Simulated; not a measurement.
**CeN (Fm-3m): the cell at rest**

Task: relax CeN (Fm-3m) tightly.

Program: an electronic-structure code. Level of theory: DFT PBEsol+U, scalar-relativistic, plane waves, PAW. Results are calculated unless marked as measured.

The database entry behind the starting cell differs from later determinations by our own check (0.1 to 0.3 % short, probably kX units), so it need not match the best structure at ambient conditions.

In doubt: a part-filled 4f shell, where there is one, can sit in one of many states (steps 2, 3, 4, 6, 7), so energies may not be the lowest and differences between runs may mislead; derivatives with an open 4f shell can jump between states (steps 2, 3, 4, 6, 7), which bears on forces and vibrations.

## 1. The structure

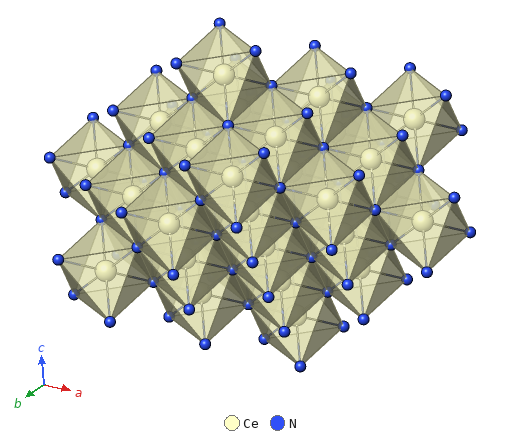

Start, viewed from a free direction; cerium light yellow, nitrogen blue. 2×2×1 cells are drawn. This picture shows the conventional cell, with its axes. Some periodic images of atoms are drawn too.

## 2. A magnetic order at the starting cell, 2 atoms

Phonons depend on the magnetic state, so simple orders are compared first, at the starting cell. This run starts ferromagnetic.

The input, input.yaml:

```yaml
crystal:
  lattice:
    - [0.0, 2.5055, 2.5055]
    - [2.5055, 0.0, 2.5055]
    - [2.5055, 2.5055, 0.0]
  atoms:
    - { symbol: Ce, position: [0.0, 0.0, 0.0], spin: 1.0 }
    - { symbol: "N", position: [0.5, 0.5, 0.5] }
kpoints:
  mp_grid: { grid: [10, 10, 10] }
hamiltonian:
  xc: pbesol
  hubbard: { sites: [{ species: Ce, l: f, u_eff: 5.0 }] }
scf:
  occupations: { method: gaussian, width: 0.05 }
  max_iter: 100
output:
  forces: true
  stress: true
  eigenvalues: true
  populations: true
magnetization:
  spin_polarized: true
```

Command:

```console
$ dft run input.yaml --threads 4 --pin off --max-ram 14336MiB --backend cpu --events-out ev --progress --plain --runs-dir out
```

Numbers of over 12 decimals in the logs are rounded to 6 here.

Log:

```text
Ce: projections on atomic orbitals take those of the free atom [Kr 4d10] 4f1 5s2 5p6 5d1 6s2, of charge +0.00 (hamiltonian.pseudopotentials.projection_atoms); the dataset's partial waves leave at most 1.4e-5 of an orbital's norm unspanned inside its sphere
[...]
k-point 46 ↓: bands = [... 5 lower, 12.4589, 14.0542, 14.3713, 16.7761, 18.4751, 19.7165, 19.7713, 19.8597, ... 9 higher]
Occupation matrices written to <dir>
--- Löwdin populations: 2 sites ---
  site symbol       q [e]    m [muB]
     0     Ce     11.4181     1.0154
     1      N      5.5527    -0.0194
  spilling = 0.001720 (of n_electrons = 17.000000)
[key lines of the parts left out:]
SCF converged after 16 iterations (6 of them in the search for the orbital order of the open f shells)
Magnetization: 0.9986 μB (8.9993 up, 8.0007 down)
Free energy (F): -6864.926952 eV
Fermi energy:    14.702908 eV
P = ⅓ Tr σ = 16.1565 GPa (161.565 kbar)
```

Run time: 8.1 s. Hardware: 4 threads of Arm Neoverse V1, shared host; peak memory 0.42 GiB.

This step gave:

```yaml
magnetization: 0.9986 μB
absolute_magnetization: 1.042 μB
site_moments: 0.8814, -0.01601 μB
pressure: 16.16 GPa
volume_per_atom: 15.73 Å³
gap_on_the_k_mesh: 0 eV
```

The cell carries a net spin moment of 1.00 μB and an absolute one of 1.04 μB.

## 3. A magnetic order at the starting cell, 4 atoms

Phonons depend on the magnetic state, so simple orders are compared first, at the starting cell. This run starts antiferromagnetic, q = (0.5, 0.5, 0.5).

System of this step: CeN (Fm-3m). Symmetry: Fm-3m, No. 225, cubic system. The conventional cell has a = 5.011 Å, b = 5.011 Å, c = 5.011 Å, α = 90.00°, β = 90.00°, γ = 90.00°. Ce has 6 N at 2.51 Å nearest. Nearest to N lie 6 Ce at 2.51 Å. Farther neighbours and most contacts between anions are not listed.

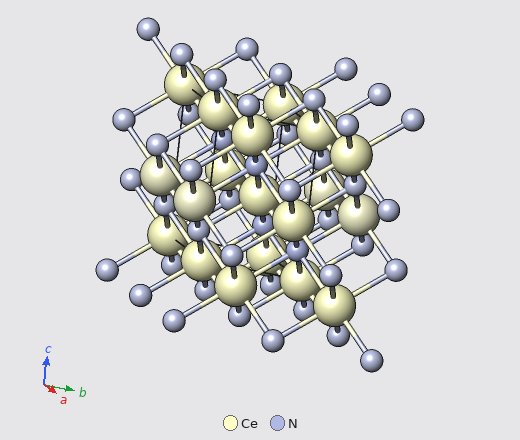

The cell of this step (cerium light yellow, nitrogen light blue). 2×1×1 cells are drawn. Some periodic images of atoms are drawn too.

input.yaml, the sections that differ from step 2:

```yaml
crystal:
  lattice:
    - [2.5055, 0.0, -2.5055]
    - [2.5055, -2.5055, 0.0]
    - [-2.5055, -2.5055, -5.011]
  atoms:
    - { symbol: Ce, position: [0.0, 0.5, 0.5], spin: -1.0 }
    - { symbol: Ce, position: [0.0, 0.0, 0.0], spin: 1.0 }
    - { symbol: "N", position: [0.5, 0.25, 0.75] }
    - { symbol: "N", position: [0.5, 0.75, 0.25] }
kpoints:
  mp_grid: { grid: [12, 12, 12] }
# hamiltonian, scf, output, magnetization: as in step 2
```

Log:

```text
[...]
Crystal: 4 atoms, lattice volume = 62.913 Å³
Basis set: ecut = 420 eV, 1219 PW (Γ), exchange–correlation on 48×48×90 points (8 copies of the dense FFT grid, shifted against one another)
Bands: 39, of which v1, the nominal top of the filled ones, is band 17 counted from 1 (16 counted from 0)
Symmetry: 12 space group operations
[...]
k-point 188 ↓: bands = [... 13 lower, 13.0706, 13.9421, 13.9587, 14.5782, 17.4703, 17.4851, 18.2708, 18.4532, ... 18 higher]
Occupation matrices written to <dir>
--- Löwdin populations: 4 sites ---
  site symbol       q [e]    m [muB]
     0     Ce     11.4208    -0.9776
     1     Ce     11.4208     0.9776
     2      N      5.5501    -0.0000
     3      N      5.5501    -0.0000
  spilling = 0.001714 (of n_electrons = 34.000000)
[key lines of the parts left out:]
SCF converged after 15 iterations (7 of them in the search for the orbital order of the open f shells)
Magnetization: 0.0000 μB (17.0000 up, 17.0000 down)
Free energy (F): -13729.860203 eV
Fermi energy:    14.675098 eV
P = ⅓ Tr σ = 16.0063 GPa (160.063 kbar)
```

The job ended after 96 s (4 threads; peak memory 1.2 GiB).

This step gave:

```
absolute magnetization : 1.972 μB
site moments           : -0.8762, 0.8762, -6.88e-7, -6.88e-7 μB
pressure               : 16.01 GPa
```

The cell carries a net spin moment of 0.00 μB and an absolute one of 1.97 μB, so the moments cancel.

## 4. A magnetic order at the starting cell, 4 atoms (run 2)

Phonons depend on the magnetic state, so simple orders are compared first, at the starting cell. This run starts antiferromagnetic, q = (0.5, 0.5, 0).

input.yaml, the sections that differ from step 3:

```yaml
crystal:
  lattice:
    - [2.5055, -2.5055, 0.0]
    - [-2.5055, -2.5055, 0.0]
    - [0.0, 0.0, -5.011]
  atoms:
    - { symbol: Ce, position: [0.5, 0.5, 0.5], spin: -1.0 }
    - { symbol: Ce, position: [0.0, 0.0, 0.0], spin: 1.0 }
    - { symbol: "N", position: [0.5, 0.5, 0.0] }
    - { symbol: "N", position: [0.0, 0.0, 0.5] }
kpoints:
  mp_grid: { grid: [8, 8, 6] }
# hamiltonian, scf, output, magnetization: as in step 3
```

Log:

```text
[...]
Crystal: 4 atoms, lattice volume = 62.913 Å³
Basis set: ecut = 420 eV, 1245 PW (Γ), exchange–correlation on 48×48×72 points (8 copies of the dense FFT grid, shifted against one another)
Bands: 39, of which v1, the nominal top of the filled ones, is band 17 counted from 1 (16 counted from 0)
Symmetry: 16 space group operations
[...]
k-point 59 ↓: bands = [... 13 lower, 14.1206, 14.1352, 14.1352, 14.6210, 17.4792, 17.4792, 17.5187, 17.5187, ... 18 higher]
Occupation matrices written to <dir>
--- Löwdin populations: 4 sites ---
  site symbol       q [e]    m [muB]
     0     Ce     11.4209    -0.9641
     1     Ce     11.4209     0.9641
     2      N      5.5500    -0.0337
     3      N      5.5500     0.0337
  spilling = 0.001713 (of n_electrons = 34.000000)
[key lines of the parts left out:]
SCF converged after 16 iterations (7 of them in the search for the orbital order of the open f shells)
Magnetization: -0.0000 μB (17.0000 up, 17.0000 down)
Free energy (F): -13729.865628 eV
Fermi energy:    14.698914 eV
P = ⅓ Tr σ = 15.9337 GPa (159.337 kbar)
```

The job ended after 25 s (4 threads; peak memory 0.58 GiB).

The cell carries a net spin moment of 0.00 μB and an absolute one of 1.98 μB, so the moments cancel.

## 5. The orders compared

An antiferromagnetic start is carried into the relaxation if it ends more than 3 meV per atom below the ferromagnetic start.

Numbers from this step:

```yaml
start_carried_on: ferromagnetic
```

Orders, by row:

```tsv
starting order	atoms	energy from the first start (meV/atom)	largest moment (μB)	gap on mesh (eV)	net moment of the cell (μB)	order kept
ferromagnetic	2	0	0.88	0	1	yes
antiferromagnetic, q = (0.5, 0.5, 0.5)	4	-1.5	0.88	0	0	yes
antiferromagnetic, q = (0.5, 0.5, 0)	4	-2.9	0.87	0	0	yes
```

The start carried on is the ferromagnetic one.

## 6. Probe on a coarse mesh

First a cheap look: the gap decides the mesh and the occupations, the pressure tells how far the cell has to move.

System of this step: CeN (Fm-3m). The structure is cubic, space group Fm-3m (No. 225). Conventional cell: a = 5.011 Å, b = 5.011 Å, c = 5.011 Å, α = 90.00°, β = 90.00°, γ = 90.00°. Nearest to Ce lie 6 N at 2.51 Å. N has 6 Ce at 2.51 Å nearest. Farther neighbours and most contacts between anions are not listed.

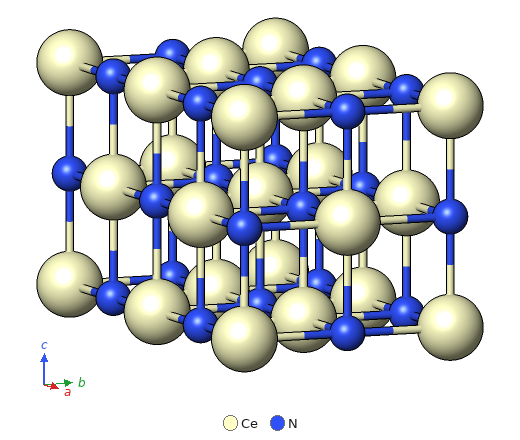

The cell of this step (cerium light yellow, nitrogen blue). 2×1×1 conventional cells are drawn. Some periodic images of atoms are drawn too.

input.yaml, the sections that differ from step 4:

```yaml
crystal:
  lattice:
    - [0.0, 2.5055, 2.5055]
    - [2.5055, 0.0, 2.5055]
    - [2.5055, 2.5055, 0.0]
  atoms:
    - { symbol: Ce, position: [0.0, 0.0, 0.0], spin: 1.0 }
    - { symbol: "N", position: [0.5, 0.5, 0.5] }
kpoints:
  mp_grid: { grid: [6, 6, 6] }
scf:
  occupations: { method: gaussian, width: 0.1 }
  lower_state_search: "off"
# hamiltonian, output, magnetization: as in step 4
```

Log:

```text
[...]
band count auto-derived: 19, from the close of a first SCF at 13 (N_el = 17.0; filled up to band 9; 13 by the electrons, moments and atoms)
[...]
Crystal: 2 atoms, lattice volume = 31.457 Å³
Basis set: ecut = 420 eV, 609 PW (Γ), exchange–correlation on 48×48×48 points (8 copies of the dense FFT grid, shifted against one another)
[...]
k-point 15 ↓: bands = [... 5 lower, 12.7786, 13.9729, 14.4772, 16.2063, 18.8588, 19.6062, 19.6930, 19.7504, ... 6 higher]
Occupation matrices written to <dir>
--- Löwdin populations: 2 sites ---
  site symbol       q [e]    m [muB]
     0     Ce     11.4206     0.9800
     1      N      5.5505    -0.0258
  spilling = 0.001701 (of n_electrons = 17.000000)
[key lines of the parts left out:]
SCF converged after 32 iterations (28 of them on 13 bands)
Magnetization: 0.9565 μB (8.9783 up, 8.0217 down)
Free energy (F): -6864.927422 eV
Fermi energy:    14.694256 eV
P = ⅓ Tr σ = 15.3082 GPa (153.082 kbar)
```

Elapsed: 1.9 s, on 4 threads; peak memory 0.31 GiB; 6.2 s of CPU time.

Numbers from this step:

```yaml
magnetization: 0.9565 μB
absolute_magnetization: 1.011 μB
site_moments: 0.8608, -0.02196 μB
pressure: 15.31 GPa
```

The coarse mesh shows no gap and a pressure of 15.3 GPa.

## 7. Coarse relaxation

A rough relaxation comes first, because large forces or stress need no tight tolerances yet.

input.yaml, the sections that differ from step 6:

```yaml
crystal:
  lattice:
    - [0.0, 2.5055, 2.5055]
    - [2.5055, 0.0, 2.5055]
    - [2.5055, 2.5055, 0.0]
  atoms:
    - { symbol: Ce, position: [0.0, 0.0, 0.0], spin: 0.95 }
    - { symbol: "N", position: [0.5, 0.5, 0.5] }
kpoints:
  mp_grid: { grid: [8, 8, 8] }
scf:
  occupations: { method: gaussian, width: 0.1 }
relax:
  adjacent_minimum: "off"
  f_tol: 0.05
  max_steps: 80
  cell: { stress_tol: 0.5 }
# hamiltonian, output, magnetization: as in step 6
```

Log:

```text
[...]
cell:  # Å, volume = 34.7071 Å³
    - [0, 2.588984, 2.588984]
    - [2.588984, 0, 2.588984]
    - [2.588984, 2.588984, 0]
  atoms:
    - { symbol: Ce, position: [0, 0, 0] }
    - { symbol: N, position: [0.500000, 0.500000, 0.500000] }
--- Löwdin populations: 2 sites ---
  site symbol       q [e]    m [muB]
     0     Ce     11.3463     1.0392
     1      N      5.6218    -0.0366
  spilling = 0.001878 (of n_electrons = 17.000000)
[key lines of the parts left out:]
SCF converged after 6 iterations
Magnetization: 1.0045 μB (9.0023 up, 7.9977 down)
Free energy (F): -6865.081852 eV
Fermi energy:    12.872798 eV
P = ⅓ Tr σ = 0.3466 GPa (3.466 kbar)
```

Elapsed: 5.9 s, on 4 threads; peak memory 0.35 GiB; 20 s of CPU time.

Relaxation path:

```tsv
step	energy less that of the first step (eV)	largest force component (eV/Å)	pressure (GPa)	volume (Å³)
1	0.0000	0.0000	15.89	31.46
2	-0.1124	0.0000	-5.74	36.29
3	-0.1437	0.0000	-0.64	34.86
4	-0.1442	0.0000	-0.02	34.71
5*	-0.1533	0.0000	0.35	34.71
```

Relaxation steps marked * repeat the geometry before them on a plane-wave basis chosen anew for their cell, so energy and pressure can jump there.

The run keeps the 48 symmetry operations that it works with, so distortions that break them were not tested.

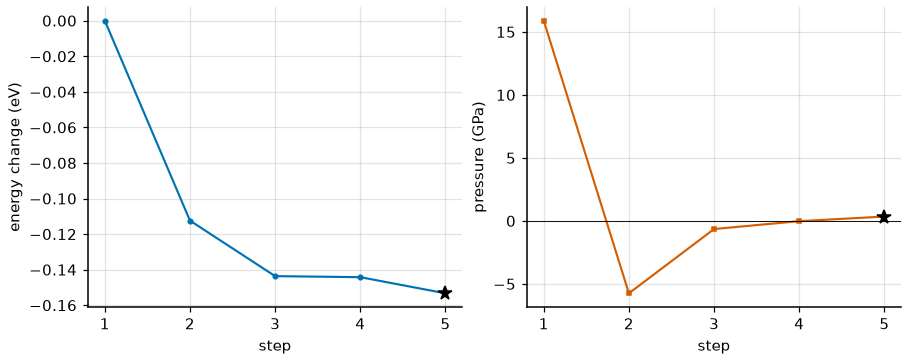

Energy and pressure along the relaxation. Stars mark steps on a basis chosen anew.

```tsv
conventional cell, symmetrised	before	after	change
a (Å)	5.011	5.178	+3.3 %
b (Å)	5.011	5.178	+3.3 %
c (Å)	5.011	5.178	+3.3 %
volume (Å³/atom)	15.73	17.35	+10.3 %
```

Final coordinates:

```cif
data_structure
_symmetry_space_group_name_H-M 'P 1'
_symmetry_Int_Tables_number 1
_cell_length_a 3.6614
_cell_length_b 3.6614
_cell_length_c 3.6614
_cell_angle_alpha 60.000
_cell_angle_beta 60.000
_cell_angle_gamma 60.000
_cell_volume 34.71
loop_
_atom_site_label
_atom_site_type_symbol
_atom_site_fract_x
_atom_site_fract_y
_atom_site_fract_z
_atom_site_occupancy
Ce1 Ce 0.00000 0.00000 0.00000 1
N2 N 0.50000 0.50000 0.50000 1
```

Numbers from this step:

```
magnetization          : 1.005 μB
absolute magnetization : 1.079 μB
site moments           : 0.9264, -0.03161 μB
pressure               : 0.3466 GPa
volume per atom        : 17.35 Å³
```

In this step the volume went from 15.73 to 17.35 Å³/atom.

(Continued in part 2 of 2.)

[Logs are printed without paths, hosts, clocks, repeated set-up lines and the standing remarks that a program may print on its own settings, such as how far it seeks lower states.]

[Hosts, paths, dates, database ids (printed as entryN), source tags and the programs' standing remarks are cut or masked in the printed files.]
